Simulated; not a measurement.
# AlP (singlet): from Hartree-Fock to the top rungs at distance Al1–P2 = 2.824 Å, cc-pVDZ, part 2 of 2

Gaussian basis; cc-pVDZ, core rule «outside noble gas», up to 10 orbitals frozen.

### 11 CASSCF and NEVPT2, 2 electrons in 2 orbitals

File in.yaml:

```yaml
crystal:
  periodic: [false, false, false]
  atoms:
    - {symbol: Al, position_ang: [0.000000, 0.000000, 0.000000]}
    - {symbol: P, position_ang: [0.000000, 0.000000, 2.824000]}
basis:
  gaussian: {orbitals: cc-pVDZ}
correlation: {method: sc_nevpt2, electrons: outside_noble_gas, active_space: {window: {electrons: 2, orbitals: 2}}}
```

The run is started by

```
dft run in.yaml --threads 1 --pin off --events-out ev --progress --plain --max-ram 2393MiB
```

The program printed, shortened:

```text
Functional definition: HF
  name "HF"
  cite "Fock, Z. Phys. 61, 126 (1930) doi:10.1007/BF01340294"
  parent pbe
[...]
374 factors; integrals over basis functions are off by at most 9.8e-4 eV
[...]
mean field -15851.72738796 eV, -582.5402368207 hartree, gradient 8.9e-7 eV, S^2 0.000000; 11 other end points of the search recorded, 0 dependent functions left out; unrestricted orbitals would lower it
reference -15851.72738796 eV, -582.5402368207 hartree; 14, 14 occupied and 22, 22 virtual orbitals, 374 factors
state -15852.28209978 eV, -582.5606221042 hartree
state -15852.28209978 eV, -582.5606221042 hartree; corrected -15855.71711834 eV, -582.6868567081 hartree
state -15852.03603090 eV, -582.5515792395 hartree
state -15852.03603090 eV, -582.5515792395 hartree; corrected -15855.28875461 eV, -582.6711146313 hartree
state -15852.28209978 eV, -582.5606221042 hartree; corrected -15855.71711834 eV, -582.6868567081 hartree
state -15852.17197974 eV, -582.5565752672 hartree
state -15852.17197974 eV, -582.5565752672 hartree; corrected -15855.26077101 eV, -582.6700862529 hartree
state -15852.28209978 eV, -582.5606221042 hartree; corrected -15855.71711834 eV, -582.6868567081 hartree
state -15852.18977457 eV, -582.5572292152 hartree
state -15852.18977457 eV, -582.5572292152 hartree; corrected -15855.26706922 eV, -582.6703177079 hartree
state -15852.28209978 eV, -582.5606221042 hartree; corrected -15855.71711834 eV, -582.6868567081 hartree
[...]
Total energy: -15855.71711834 eV, -582.6868567081 hartree
```

Wall time 2.7 s (1 thread of Arm Neoverse V1, shared host).

From the report: 2 determinants; active occupations 1.00, 1.00.

### 12 CASSCF and MRCISD+Q, 8 electrons in 8 orbitals

File in.yaml:

```yaml
crystal:
  periodic: [false, false, false]
  atoms:
    - {symbol: Al, position_ang: [0.000000, 0.000000, 0.000000]}
    - {symbol: P, position_ang: [0.000000, 0.000000, 2.824000]}
basis:
  gaussian: {orbitals: cc-pVDZ}
correlation: {method: fic_mrcisd_q, electrons: outside_noble_gas, active_space: {window: {electrons: 8, orbitals: 8}, shells: [{species: Al, l: s, shell: 3}, {species: Al, l: p, shell: 3}, {species: P, l: s, shell: 3}, {species: P, l: p, shell: 3}]}}
```

Same command.

The program printed, shortened:

```text
Functional definition: HF
  name "HF"
  cite "Fock, Z. Phys. 61, 126 (1930) doi:10.1007/BF01340294"
  parent pbe
[...]
654 factors; integrals over basis functions are off by at most 7.3e-8 eV
[...]
mean field -15851.72739174 eV, -582.5402369599 hartree, gradient 9.1e-7 eV, S^2 0.000000; 11 other end points of the search recorded, 0 dependent functions left out; unrestricted orbitals would lower it
reference -15851.72739174 eV, -582.5402369599 hartree; 14, 14 occupied and 22, 22 virtual orbitals, 654 factors
state -15853.52862391 eV, -582.6064310209 hartree
contracted CI cycle   1: correlation 0.00000000 eV, 0.0000000000 hartree, residual 1.12e1 eV
contracted CI cycle   2: correlation -2.86317179 eV, -0.1052196227 hartree, residual 2.46e0 eV
contracted CI cycle   3: correlation -3.00027783 eV, -0.1102581767 hartree, residual 5.02e-1 eV
[...]
contracted CI cycle   8: correlation -3.00657579 eV, -0.1104896224 hartree, residual 4.69e-4 eV
contracted CI cycle   1: correlation 0.00000000 eV, 0.0000000000 hartree, residual 1.12e1 eV
contracted CI cycle   2: correlation -2.86317179 eV, -0.1052196227 hartree, residual 2.46e0 eV
contracted CI cycle   3: correlation -3.00027783 eV, -0.1102581767 hartree, residual 5.02e-1 eV
contracted CI cycle   4: correlation -3.00619846 eV, -0.1104757558 hartree, residual 1.23e-1 eV
contracted CI cycle   5: correlation -3.00655153 eV, -0.1104887308 hartree, residual 3.24e-2 eV
contracted CI cycle   6: correlation -3.00657435 eV, -0.1104895693 hartree, residual 7.66e-3 eV
contracted CI cycle   7: correlation -3.00657570 eV, -0.1104896190 hartree, residual 1.95e-3 eV
contracted CI cycle   8: correlation -3.00657579 eV, -0.1104896224 hartree, residual 4.69e-4 eV
state -15853.52862391 eV, -582.6064310209 hartree; corrected -15856.77551654 eV, -582.7257521243 hartree
Total energy: -15856.77551654 eV, -582.7257521243 hartree
Checks for a lower state left out: starts, orbital_swaps
```

Run time: 6 s. Hardware: 1 thread of Arm Neoverse V1, shared host.

From the report: 1,184 determinants; active occupations 2.00, 1.96, 1.88, 1.00, 1.00, 0.06, 0.06, 0.05.

### 13 CASSCF and MRCISD+Q(relaxed), 8 electrons in 8 orbitals

File in.yaml:

```yaml
crystal:
  periodic: [false, false, false]
  atoms:
    - {symbol: Al, position_ang: [0.000000, 0.000000, 0.000000]}
    - {symbol: P, position_ang: [0.000000, 0.000000, 2.824000]}
basis:
  gaussian: {orbitals: cc-pVDZ}
correlation: {method: fic_mrcisd_q_relaxed, electrons: outside_noble_gas, active_space: {window: {electrons: 8, orbitals: 8}, shells: [{species: Al, l: s, shell: 3}, {species: Al, l: p, shell: 3}, {species: P, l: s, shell: 3}, {species: P, l: p, shell: 3}]}}
```

The command is unchanged.

The program printed, shortened:

```text
Functional definition: HF
  name "HF"
  cite "Fock, Z. Phys. 61, 126 (1930) doi:10.1007/BF01340294"
  parent pbe
[...]
654 factors; integrals over basis functions are off by at most 7.3e-8 eV
[...]
mean field -15851.72739174 eV, -582.5402369599 hartree, gradient 9.1e-7 eV, S^2 0.000000; 11 other end points of the search recorded, 0 dependent functions left out; unrestricted orbitals would lower it
reference -15851.72739174 eV, -582.5402369599 hartree; 14, 14 occupied and 22, 22 virtual orbitals, 654 factors
state -15853.52862391 eV, -582.6064310209 hartree
contracted CI cycle   1: correlation -0.00000000 eV, -0.0000000000 hartree, residual 1.12e1 eV
contracted CI cycle   2: correlation -2.86317179 eV, -0.1052196227 hartree, residual 2.54e0 eV
contracted CI cycle   3: correlation -3.01006328 eV, -0.1106177851 hartree, residual 7.48e-1 eV
[...]
contracted CI cycle   5: correlation -3.02737270 eV, -0.1112538947 hartree, residual 1.57e-1 eV
contracted CI cycle   6: correlation -3.02818306 eV, -0.1112836747 hartree, residual 8.98e-2 eV
contracted CI cycle   7: correlation -3.02844245 eV, -0.1112932074 hartree, residual 5.15e-2 eV
contracted CI cycle   8: correlation -3.02853499 eV, -0.1112966080 hartree, residual 2.71e-2 eV
contracted CI cycle   9: correlation -3.02856029 eV, -0.1112975379 hartree, residual 1.43e-2 eV
contracted CI cycle  10: correlation -3.02856695 eV, -0.1112977825 hartree, residual 7.12e-3 eV
contracted CI cycle  11: correlation -3.02856840 eV, -0.1112978358 hartree, residual 3.65e-3 eV
contracted CI cycle  12: correlation -3.02856876 eV, -0.1112978491 hartree, residual 1.44e-3 eV
contracted CI cycle  13: correlation -3.02856882 eV, -0.1112978512 hartree, residual 5.65e-4 eV
state -15853.52862391 eV, -582.6064310209 hartree; corrected -15856.80544496 eV, -582.7268519737 hartree
Total energy: -15856.80544496 eV, -582.7268519737 hartree
Checks for a lower state left out: starts, orbital_swaps
```

Wall time 7 s (1 thread of Arm Neoverse V1, shared host).

From the report: 1,184 determinants; active occupations 2.00, 1.96, 1.88, 1.00, 1.00, 0.06, 0.06, 0.05.

### 14 CASSCF and NEVPT2, 8 electrons in 8 orbitals

File in.yaml:

```yaml
crystal:
  periodic: [false, false, false]
  atoms:
    - {symbol: Al, position_ang: [0.000000, 0.000000, 0.000000]}
    - {symbol: P, position_ang: [0.000000, 0.000000, 2.824000]}
basis:
  gaussian: {orbitals: cc-pVDZ}
correlation: {method: sc_nevpt2, electrons: outside_noble_gas, active_space: {window: {electrons: 8, orbitals: 8}, shells: [{species: Al, l: s, shell: 3}, {species: Al, l: p, shell: 3}, {species: P, l: s, shell: 3}, {species: P, l: p, shell: 3}]}}
```

The command is unchanged.

The program printed, shortened:

```text
Functional definition: HF
  name "HF"
  cite "Fock, Z. Phys. 61, 126 (1930) doi:10.1007/BF01340294"
  parent pbe
[...]
654 factors; integrals over basis functions are off by at most 7.3e-8 eV
[...]
mean field -15851.72739174 eV, -582.5402369599 hartree, gradient 9.1e-7 eV, S^2 0.000000; 11 other end points of the search recorded, 0 dependent functions left out; unrestricted orbitals would lower it
reference -15851.72739174 eV, -582.5402369599 hartree; 14, 14 occupied and 22, 22 virtual orbitals, 654 factors
state -15853.52862391 eV, -582.6064310209 hartree
state -15853.52862391 eV, -582.6064310209 hartree; corrected -15855.96864747 eV, -582.6961002330 hartree
Total energy: -15855.96864747 eV, -582.6961002330 hartree
Checks for a lower state left out: starts, orbital_swaps
```

Wall time 4.5 s (1 thread of Arm Neoverse V1, shared host).

From the report: 1,184 determinants; active occupations 2.00, 1.96, 1.88, 1.00, 1.00, 0.06, 0.06, 0.05.

### 15 How many determinants matter

Natural occupations of the CASSCF valence state about the gap (report; correlated orbitals 1 to 8): 1.996, 1.961, 1.884, 0.997, 0.997, 0.059, 0.059, 0.046. The count of effectively unpaired electrons, Σ n²(2 − n)², is 2.09; a single determinant of this spin has 0.

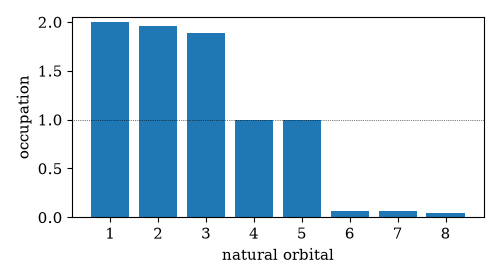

Natural occupations of the CASSCF valence state.

### 16 Misses and costs

No level here is safe as a reference; RCCSDT(Q) serves as a yardstick only. Rows without a time come out of other runs: HF, MP2 and CCSD of CCSD(T), CCSDT of CCSDT(Q), CASSCF and MRCISD of the multireference runs. The times of RCCSD(T), UCCSD(T) include forces.

Differences are taken before rounding.

```
                   method  energy from the lowest RHF (meV)  from RCCSDT(Q) (meV)   time
                      RHF                               0.0               +5050.7       
                      UHF                           -1389.0               +3661.7       
                     RMP2                           -3512.0               +1538.7       
                     UMP2                           -4443.2                +607.5       
                     CISD                           -4164.8                +885.9  1.3 s
                    RCCSD                           -4599.9                +450.8       
                    UCCSD                           -5498.4                -447.7       
                 RCCSD(T)                           -4812.9                +237.8    3 s
                 UCCSD(T)                           -5719.2                -668.5   11 s
                  BCCD(T)                           -4810.3                +240.4  2.8 s
                   RCCSDT                           -4984.9                 +65.8       
                   UCCSDT                           -6024.2                -973.4       
                RCCSDT(Q)                           -5050.7                     0  4.8 s
                UCCSDT(Q)                           -6102.5               -1051.8   19 s
                  RCCSDTQ                           -5043.2                  +7.5   83 s
              CASSCF pair                            -554.7               +4496.0       
              NEVPT2 pair                           -3989.7               +1061.0  2.7 s
              MRCISD pair                           -4518.7                +532.1       
            MRCISD+Q pair                           -5029.1                 +21.7  3.5 s
           CASSCF valence                           -1801.2               +3249.5       
           NEVPT2 valence                           -4241.3                +809.5  4.5 s
           MRCISD valence                           -4807.8                +242.9       
         MRCISD+Q valence                           -5048.1                  +2.6    6 s
MRCISD+Q(relaxed) valence                           -5078.1                 -27.3    7 s
```

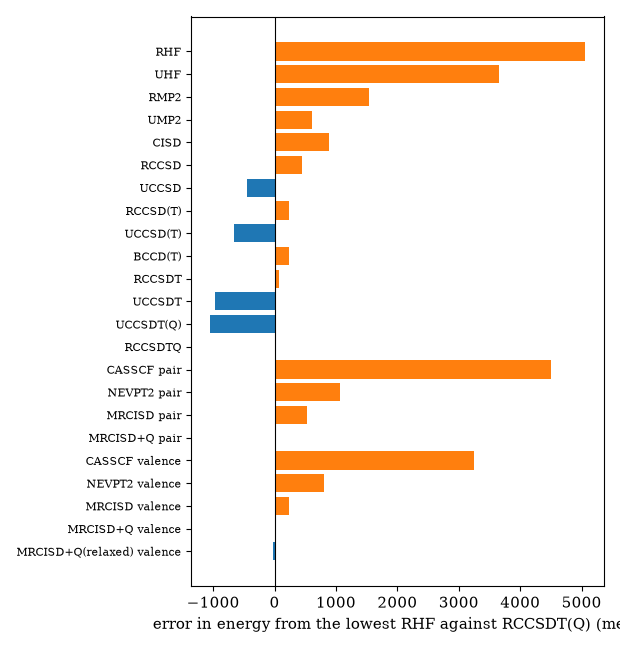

How far each level lands from RCCSDT(Q).

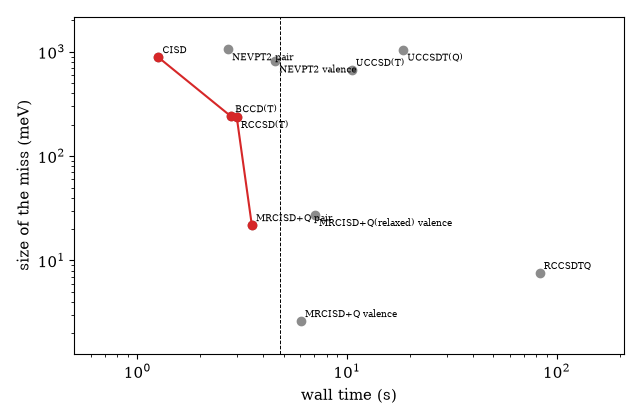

Accuracy for the time spent; red marks the levels that beat every quicker one drawn (of those quicker than the yardstick), and the dashed line is the time of RCCSDT(Q). Times are from a shared host.

The program flags UCCSD(T), RCCSDT(Q), UCCSDT(Q), RCCSDTQ as in doubt (see the logs), so the zero of the table is itself unsure.

### 17 Summary of results

This closing draws on all 2 parts.

```
                      quantity        value
 RCCSDT(Q) from the RHF energy   -5.0507 eV
           RMP2 from RCCSDT(Q)  +1538.7 meV
           UMP2 from RCCSDT(Q)   +607.5 meV
          RCCSD from RCCSDT(Q)   +450.8 meV
       RCCSD(T) from RCCSDT(Q)   +237.8 meV
       UCCSD(T) from RCCSDT(Q)   -668.5 meV
      UCCSDT(Q) from RCCSDT(Q)  -1051.8 meV
    NEVPT2 pair from RCCSDT(Q)  +1061.0 meV
  MRCISD+Q pair from RCCSDT(Q)    +21.7 meV
 NEVPT2 valence from RCCSDT(Q)   +809.5 meV
                 T1 diagnostic        0.025
effectively unpaired electrons         2.09
```

In words: RCCSD(T) misses by +237.8 meV, 4.7 % of the correlation energy. CCSD(T) misses by +237.8 meV on the restricted determinant and by -668.5 meV on the unrestricted one; the two need not hold the same state or core. With 2.1 effectively unpaired electrons against 0 the state is strongly multireference. Warnings: restricted reference is unstable; spin contamination; large T1 diagnostic.

The restricted and unrestricted ladders end 1.05 eV apart at CCSDT(Q), so they describe two states, and rows of one don't measure the error of the other.
